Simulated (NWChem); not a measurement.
# PH3 (phosphine): wB97X/LANL2DZ (core potential)

Aim: the vertical ionisation energy of PH3 (phosphine) at wB97X/LANL2DZ (core potential), from 2 runs. 

The calculation is run with NWChem 7.3.0.

1 further run of the same task is left out (set aside as unsound or not needed).

**What was measured.**

From NIST CCCBDB, for the gas: dipole moment 0.58 D.

The runs below are set against these values where they give the same quantity.

### Step 1. The molecule

The species is PH3 (4 atoms), meant as a singlet with charge 0. As SMILES, `P`. Geometry: relaxed at PBE0-D4/def2-TZVP.

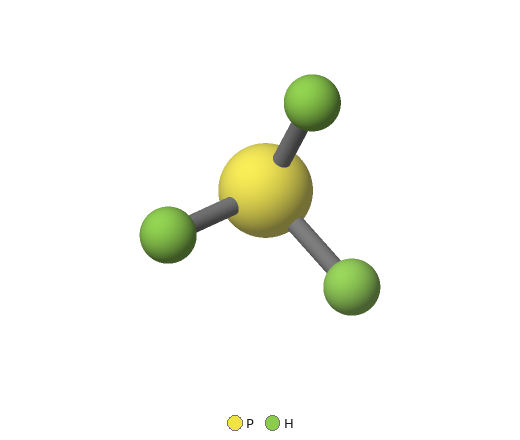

The structure, seen from a chosen angle (phosphorus yellow, hydrogen green).

### Step 2. The energy at wB97X/LANL2DZ (core potential)

Contents of geom.nw:

```
start geom
title "H3P energy"
memory total 2200 mb

geometry units angstroms noautosym nocenter noautoz
  P      0.346000    -0.326500    -0.332800
  H      0.630900    -0.034000     1.027000
  H     -1.005500    -0.663000    -0.057200
  H      0.028700     1.023500    -0.636900
end

basis spherical bse
  * library LANL2DZ
end

ecp bse
  P library LANL2DZ
end

dft
  xc wb97x
  grid fine
  convergence energy 1e-08
  iterations 100
  mulliken
  noprint "final vectors analysis"
end

task dft
```

Launch:

```console
nwchem geom.nw > geom.out
```

Output:

```text
[...]
          Wavefunction type:  closed shell.
          No. of atoms     :     4
          No. of electrons :     8
[...]
          Charge           :     0
          Spin multiplicity:     1
[...]
          AO basis - number of functions:    14
[...]
              XC Information
              --------------
                       wb97x  Method XC Functional
                     Hartree-Fock (Exact) Exchange  1.000
                         wb97x Exchange Functional  1.000
                      wb97x Correlation Functional  1.000
[...]
 d= 0,ls=0.0,diis     1     -8.2457036888 -1.46D+01  1.54D-02  4.70D-02     0.4
[...]
 d= 0,ls=0.0,diis     7     -8.2567201762 -3.12D-10  2.07D-07  1.14D-12     2.4
         Total DFT energy =       -8.256720176181
      One electron energy =      -24.214050320024
           Coulomb energy =       12.277215816379
    Exchange-Corr. energy =       -2.680837194651
 Nuclear repulsion energy =        6.360951522115
[...]
      Total Density - Mulliken Population Analysis
     ---------------------------------------------
    Atom       Charge   Shell Charges
 -----------   ------   -------------------------------------------------------
    1 P    5     4.99   0.87  0.92  1.81  1.39
    2 H    1     1.00   0.50  0.50
    3 H    1     1.00   0.50  0.50
    4 H    1     1.00   0.50  0.50
[...]
```

Run time: 3 s. Hardware: 1 thread of Intel Xeon Platinum 8488C (Sapphire Rapids), shared host; peak memory 0.11 GiB.

### Step 3. The doublet cation, same level

Contents of h3p.xyz:

```xyz
4
H3P
P      0.346000    -0.326500    -0.332800
H      0.630900    -0.034000     1.027000
H     -1.005500    -0.663000    -0.057200
H      0.028700     1.023500    -0.636900
```

Contents of h3p.nw:

```
start h3p
title "H3P"
memory stack 880 mb heap 220 mb global 1100 mb
charge 1

geometry units angstroms noautosym nocenter noautoz
   load h3p.xyz
end

basis spherical bse
   * library LANL2DZ
end

ecp bse
   P library LANL2DZ
end

dft
   xc wb97x
   mult 2
   grid fine
   convergence energy 1e-08
   iterations 100
   mulliken
   print low
end

task dft
```

Launch:

```console
nwchem h3p.nw > h3p.out
```

Output:

```text
[...]
 d= 0,ls=0.0,diis     1     -7.8621814938 -1.42D+01  7.55D-03  1.14D-02     0.4
[...]
 d= 0,ls=0.0,diis     8     -7.8697726469 -1.30D-10  7.41D-07  1.50D-11     3.1
[...]
         Total DFT energy =       -7.869772646872
      One electron energy =      -21.724805244871
           Coulomb energy =        9.869582998015
    Exchange-Corr. energy =       -2.375501922131
 Nuclear repulsion energy =        6.360951522115
[...]
      Total Density - Mulliken Population Analysis
     ---------------------------------------------
    Atom       Charge   Shell Charges
 -----------   ------   -------------------------------------------------------
    1 P    5     4.58   0.82  0.90  1.90  0.96
    2 H    1     0.81   0.48  0.33
    3 H    1     0.81   0.48  0.33
    4 H    1     0.81   0.48  0.33
[...]
      <S2> =      0.7514 (Exact =     0.7500)
[...]
```

Run time: 3.6 s. Hardware: 1 thread of Intel Xeon Platinum 8488C (Sapphire Rapids), shared host; peak memory 0.11 GiB.

### Step 4. What came out

Level: wB97X/LANL2DZ (core potential).

| quantity | value |
| --- | --- |
| singlet PH3: total energy | -8.25672 Eh |
| singlet PH3: dipole moment | 1.46 D |
| doublet cation: total energy | -7.86977 Eh |
| doublet cation: ⟨S²⟩ | 0.751 |
| vertical ionisation energy (to the doublet cation) | 10.529 eV |

What this shows: Removing an electron at fixed nuclei costs 10.53 eV (1016 kJ/mol). At wB97X/LANL2DZ: The measured dipole moment is 0.58 D (NIST CCCBDB); the computed value is 0.88 D (153 %) too high. Mulliken charges (doublet cation) run from +0.19 on H2 to +0.42 on P1; they depend strongly on the basis.
